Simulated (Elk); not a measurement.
# Which kernel shows the exciton? All-electron spectra of MgTe (F-43m), part 2 of 2

Aim: the absorption spectrum of MgTe (F-43m) from independent particles, RPA, two TDDFT kernels and the Bethe-Salpeter equation.

Elk 11.2.3 (patched build); PBE with a scissors shift, linear response and BSE, all-electron APW+lo. Known limits of the many-body steps: not at the basis limit; bindings not settled in the k mesh.

So far. Step 8 (Adiabatic LDA kernel): ε(0) = 5.08, tallest peak 18.2 at 5.81 eV. Step 10 (BSE): ε(0) = 5.92, tallest peak 23.8 at 4.16 eV; lowest state 3.243 eV.

## 11. BSE, triplet (no exchange term)

Level of this step: Bethe-Salpeter equation on PBE with a scissors shift, all-electron APW+lo (Elk).

The input, elk.in:

```
tasks
  185
  186
  187

xctype
  20

rgkmax
  8.5

gmaxvr
  18.0

lmaxapw
  10

lmaxo
  8

nxlo
  2

lorbcnd
  .true.

autolinengy
  .true.

tshift
  .false.

ngridk
  4 4 4

vkloff
  0.05 0.15 0.25

nempty
  10

swidth
  0.00551

scissor
  0.04099

gmaxrf
  2.5

wplot
  250 100 0
  0.0 0.4605

optcomp
  1 1
  2 2
  3 3

nvbse
  3

ncbse
  3

hxbse
  .false.

sppath
  './'

avec
  0.0000000000 6.1075926123 6.1075926123
  6.1075926123 0.0000000000 6.1075926123
  6.1075926123 6.1075926123 0.0000000000

atoms
  2
  'Mg.in'
  1
  0.0000000000 0.0000000000 0.0000000000
  'Te.in'
  1
  0.7500000000 0.7500000000 0.7500000000
```

Command:

```
$ OMP_NUM_THREADS=4 elk > log
```

Numbers of over 12 decimals in the logs are rounded to 6 here.

The log of the run:

```text
┌─────────────────────────────────┐
│ Elk code version 11.2.3 started │
└─────────────────────────────────┘

Info(readinput): the functional depends on the density's gradient
 muffin-tin radial points multiplied by    2.00000
 (not where nrmtscf is given)

┌────────────────────┐
│ Current task : 185 │
└────────────────────┘

Info(writehmlbse): setting up BSE Hamiltonian matrix
Info(hmldbse): 1 of 64 k-points
Info(hmldbse): 2 of 64 k-points
[... further progress lines ...]

Info(writehmlbse): BSE Hamiltonian matrix written to HMLBSE.OUT

┌────────────────────┐
│ Current task : 186 │
└────────────────────┘
Info(writeevbse): diagonalising the BSE Hamiltonian matrix

Info(writeevbse):
 BSE eigenvectors and eigenvalues written to EVBSE.OUT
 BSE eigenvalues written to EIGVAL_BSE.OUT

┌────────────────────┐
│ Current task : 187 │
└────────────────────┘

Info(dielectric_bse):
 dielectric tensor written to EPSILON_BSE_ij.OUT
 for components
  i = 1, j = 1
  i = 2, j = 2
  i = 3, j = 3

┌──────────────────┐
│ Elk code stopped │
└──────────────────┘
```

Elapsed: 42 s, on 4 threads of Arm Neoverse V1, shared host; peak memory 0.18 GiB; 2.8 min of CPU time.

The lowest triplet lies at 3.218 eV; without spin-orbit coupling triplets are dark, so no spectrum is read.

## 12. BSE, no direct term

Changes to elk.in since step 11:

```diff
@@ -65,3 +65,3 @@
 
-hxbse
+hdbse
   .false.
```

Command:

```
$ OMP_NUM_THREADS=4 elk > log
```

The log of the run:

```text
┌─────────────────────────────────┐
│ Elk code version 11.2.3 started │
└─────────────────────────────────┘

Info(readinput): the functional depends on the density's gradient
 muffin-tin radial points multiplied by    2.00000
 (not where nrmtscf is given)

┌────────────────────┐
│ Current task : 185 │
└────────────────────┘

Info(writehmlbse): setting up BSE Hamiltonian matrix
Info(hmlxbse): 1 of 64 k-points
Info(hmlxbse): 3 of 64 k-points
[... further progress lines ...]

Info(writehmlbse): BSE Hamiltonian matrix written to HMLBSE.OUT

┌────────────────────┐
│ Current task : 186 │
└────────────────────┘
Info(writeevbse): diagonalising the BSE Hamiltonian matrix

Info(writeevbse):
 BSE eigenvectors and eigenvalues written to EVBSE.OUT
 BSE eigenvalues written to EIGVAL_BSE.OUT

┌────────────────────┐
│ Current task : 187 │
└────────────────────┘

Info(dielectric_bse):
 dielectric tensor written to EPSILON_BSE_ij.OUT
 for components
  i = 1, j = 1
  i = 2, j = 2
  i = 3, j = 3

┌──────────────────┐
│ Elk code stopped │
└──────────────────┘
```

Wall time 12 s (4 threads); peak memory 0.18 GiB.

ε(0) = 4.76, tallest peak 17.9 at 5.91 eV; lowest state 3.736 eV.

## 13. BSE, fewer transitions

Changes to elk.in since step 12:

```diff
@@ -60,9 +60,6 @@
 nvbse
-  3
+  2
 
 ncbse
-  3
-
-hdbse
-  .false.
+  2
```

Command:

```
$ OMP_NUM_THREADS=4 elk > log
```

The log of the run:

```text
┌─────────────────────────────────┐
│ Elk code version 11.2.3 started │
└─────────────────────────────────┘

Info(readinput): the functional depends on the density's gradient
 muffin-tin radial points multiplied by    2.00000
 (not where nrmtscf is given)

┌────────────────────┐
│ Current task : 185 │
└────────────────────┘

Info(writehmlbse): setting up BSE Hamiltonian matrix
Info(hmlxbse): 1 of 64 k-points
Info(hmlxbse): 2 of 64 k-points
[... further progress lines ...]

Info(writehmlbse): BSE Hamiltonian matrix written to HMLBSE.OUT

┌────────────────────┐
│ Current task : 186 │
└────────────────────┘
Info(writeevbse): diagonalising the BSE Hamiltonian matrix

Info(writeevbse):
 BSE eigenvectors and eigenvalues written to EVBSE.OUT
 BSE eigenvalues written to EIGVAL_BSE.OUT

┌────────────────────┐
│ Current task : 187 │
└────────────────────┘

Info(dielectric_bse):
 dielectric tensor written to EPSILON_BSE_ij.OUT
 for components
  i = 1, j = 1
  i = 2, j = 2
  i = 3, j = 3

┌──────────────────┐
│ Elk code stopped │
└──────────────────┘
```

Elapsed: 35 s, on 4 threads; peak memory 0.17 GiB; 2.5 min of CPU time.

ε(0) = 5.21, tallest peak 24.1 at 4.21 eV; lowest state 3.248 eV.

## 14. BSE, beyond Tamm-Dancoff

Changes to elk.in since step 13:

```diff
@@ -60,6 +60,9 @@
 nvbse
-  2
+  3
 
 ncbse
-  2
+  3
+
+bsefull
+  .true.
```

Command:

```
$ OMP_NUM_THREADS=4 elk > log
```

The log of the run:

```text
┌─────────────────────────────────┐
│ Elk code version 11.2.3 started │
└─────────────────────────────────┘

Info(readinput): the functional depends on the density's gradient
 muffin-tin radial points multiplied by    2.00000
 (not where nrmtscf is given)

┌────────────────────┐
│ Current task : 185 │
└────────────────────┘

Info(writehmlbse): setting up BSE Hamiltonian matrix
Info(hmlxbse): 1 of 64 k-points
Info(hmlxbse): 3 of 64 k-points
[... further progress lines ...]

Info(writehmlbse): BSE Hamiltonian matrix written to HMLBSE.OUT

┌────────────────────┐
│ Current task : 186 │
└────────────────────┘
Info(writeevbse): diagonalising the BSE Hamiltonian matrix

Info(writeevbse):
 BSE eigenvectors and eigenvalues written to EVBSE.OUT
 BSE eigenvalues written to EIGVAL_BSE.OUT

┌────────────────────┐
│ Current task : 187 │
└────────────────────┘

Info(dielectric_bse):
 dielectric tensor written to EPSILON_BSE_ij.OUT
 for components
  i = 1, j = 1
  i = 2, j = 2
  i = 3, j = 3

┌──────────────────┐
│ Elk code stopped │
└──────────────────┘
```

Elapsed: 88 s, on 4 threads; peak memory 0.2 GiB.

ε(0) = 5.94, tallest peak 24.0 at 4.16 eV; lowest state 3.243 eV.

## 15. BSE, more valence bands than there are

Changes to elk.in since step 14:

```diff
@@ -60,3 +60,3 @@
 nvbse
-  3
+  200
 
@@ -64,5 +64,2 @@
   3
-
-bsefull
-  .true.
```

Command:

```
$ OMP_NUM_THREADS=4 elk > log
```

The log of the run:

```text
┌─────────────────────────────────┐
│ Elk code version 11.2.3 started │
└─────────────────────────────────┘

Info(readinput): the functional depends on the density's gradient
 muffin-tin radial points multiplied by    2.00000
 (not where nrmtscf is given)

┌────────────────────┐
│ Current task : 185 │
└────────────────────┘

Error(genidxbse): not enough valence states, reduce nvbse
```

Run time: 0.74 s. Hardware: 4 threads; peak memory 0.14 GiB.

The run stopped with an error after 0.74 s.

The program's words: Error(genidxbse): not enough valence states, reduce nvbse

The fault put into this input: more valence bands than there are.

## 16. The spectra together

All on the shifted 4×4×4 mesh, broadened by 0.15 eV. Times are wall times on 4 threads of Arm Neoverse V1, shared host, good to a factor of about two. BSE times leave out the screening step.

```
                          level  ε(0)  tallest peak (eV)  height  lowest state (eV)  binding (eV)   time
          independent particles  5.53               5.81    22.6                  -             -    2 s
          RPA with local fields  4.79               5.86    17.5                  -             -    7 s
               bootstrap kernel  5.37               4.81    18.5                  -             -  7.1 s
           adiabatic LDA kernel  5.08               5.81    18.2                  -             -  9.7 s
                            BSE  5.92               4.16    23.8              3.243         0.484   51 s
BSE, triplet (no exchange term)     -                  -       -              3.218         0.509   42 s
            BSE, no direct term  4.76               5.91    17.9              3.736        -0.010   12 s
         BSE, fewer transitions  5.21               4.21    24.1              3.248         0.479   35 s
       BSE, beyond Tamm-Dancoff  5.94               4.16    24.0              3.243         0.484   88 s
```

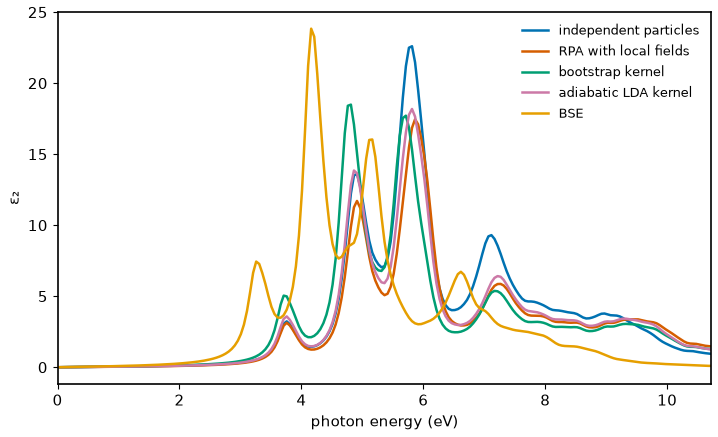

ε₂ at each level.

## 17. Summary of results

| Quantity | Value |
| --- | --- |
| PBE gap | 2.42 eV |
| TB09 gap | 3.53 eV (loop not fully converged; the shift rests on it) |
| lowest exciton, BSE | 3.24 eV (not settled in the k mesh) |
| kernel nearest to BSE | bootstrap kernel |

In words: Judged by the weight under ε₂ up to 1 eV above the direct gap, bootstrap kernel comes nearest to BSE (40 % of it); the others hold 25 % (adiabatic LDA kernel), 23 % (independent particles) and 20 % (RPA with local fields). BSE puts the lowest exciton at 3.24 eV, 0.48 eV under the least direct gap on this mesh; one mesh cell's Coulomb term is 0.52 eV, so the binding is not shown settled. Local fields lower ε(0) from 5.53 to 4.79. BSE gives 5.92 from its narrow window of bands, against 4.76 without the direct term. No kernel puts its tallest peak under the direct gap; smaller peaks under it are not judged by this test. The variant «triplet (no exchange term)» moves the lowest state by −0.025 eV. The variant «no direct term» moves the lowest state by +0.493 eV. The variant «fewer transitions» moves the lowest state by +0.005 eV. The variant «beyond Tamm-Dancoff» moves the lowest state by under 1 meV. The mesh is coarse, so peak shapes are jagged and only trends between levels carry over. The shifted mesh breaks the symmetry, so axes that should agree can differ.

[Paths, hosts, dates, memory and timing lines, banners, echoed tables and standing remarks are left out of the program output.]

[Logs are printed without paths, hosts, clocks, repeated set-up lines and the standing remarks that a program may print on its own settings, such as how far it seeks lower states.]

[Runs of the session that timed out or met a known fault of the program may be left out.]

[Hosts, paths, dates, database ids (printed as entryN), source tags and the programs' standing remarks are cut or masked in the printed files.]
